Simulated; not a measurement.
System: NiI2, space group R-3m.

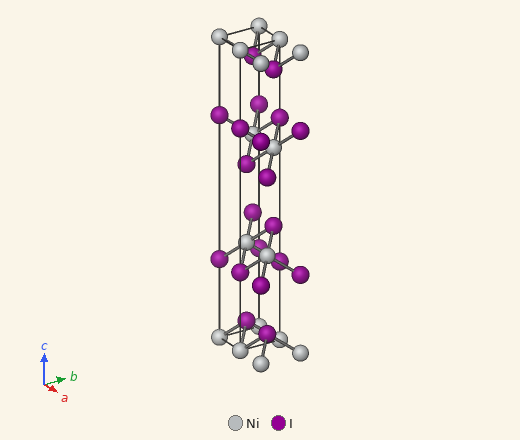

The structure (nickel light grey, iodine purple). Bonds to atoms that aren't drawn are left out. 2×1×1 conventional cells are drawn. Some periodic images of atoms are drawn too.

```xyz
3
Lattice="1.9640 1.1339 6.6028 -1.9640 1.1339 6.6028 0.0000 -2.2678 6.6028" Properties=species:S:1:pos:R:3 pbc="T T T"
Ni    0.0000    0.0000    0.0000
I     0.0000    0.0000    5.1594
I     0.0000    0.0000   14.6491
```

Level of theory: PBE with U = 6 eV on Ni d; plane-wave spin-polarised DFT, collinear, PAW, self-consistent single point; PAW set soft_1. Settings: cutoff 420 eV, 8×8×8 k-mesh, Fermi-Dirac occupations, smearing width 0.05 eV, initial order ferro +, supercell matrix ([1, 0, 0], [0, 1, 0], [0, 0, 1]), start orbitals atoms, PAW set soft 1, starting moments 2 0 0 μB. The run is spin-polarised. Functional: PBE with U = 6 eV on Ni d. The cell is a database entry; whether it is the phase that this substance takes at low temperature was not checked, so the results belong to this structure alone.

**Question.** Give the site moment at this level of theory.

The site moments add up to 1.77 μB, near the cell's 2.00 μB; the rest lies between the atoms. Symmetry leaves 2 kinds of site among the 3 atoms, and equivalent atoms carry values of equal size. Of the site moment by atom, the largest in size is 1.44 μB, on Ni1.

Site moment by atom:

```tsv
atom	site moment (μB)
Ni1	1.44
I2	0.17
I3	0.17
```

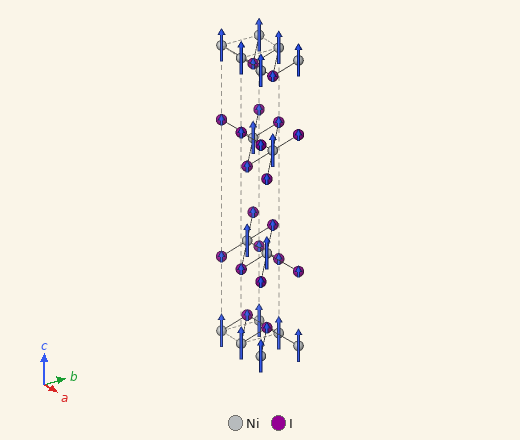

Site moment as arrows, the longest 1.44 μB. Up and down stand for the sign. Arrows give size and sign along the axis of quantisation, drawn up and down the page. Each arrow also spans its atom, so small moments look longer than they are.

Measured cost: 46 s on 4 threads of Arm Neoverse V1, shared host (SCF, PBE+U, spin-polarised, NiI2, 3 atoms, k-mesh 8×8×8, cutoff 420 eV).

[Logs and program files are shortened in this print: banners, set-up blocks, solver, clock and traceback lines can be left out without a mark of their own.]

[Logs are printed without paths, hosts, clocks, repeated set-up lines and the standing remarks that a program may print on its own settings, such as how far it seeks lower states.]

[Hosts, paths, dates, database ids (printed as entryN), source tags and the programs' standing remarks are cut or masked in the printed files.]

[Where a cell is said to come from a database of computed structures, the database is the Materials Project.]
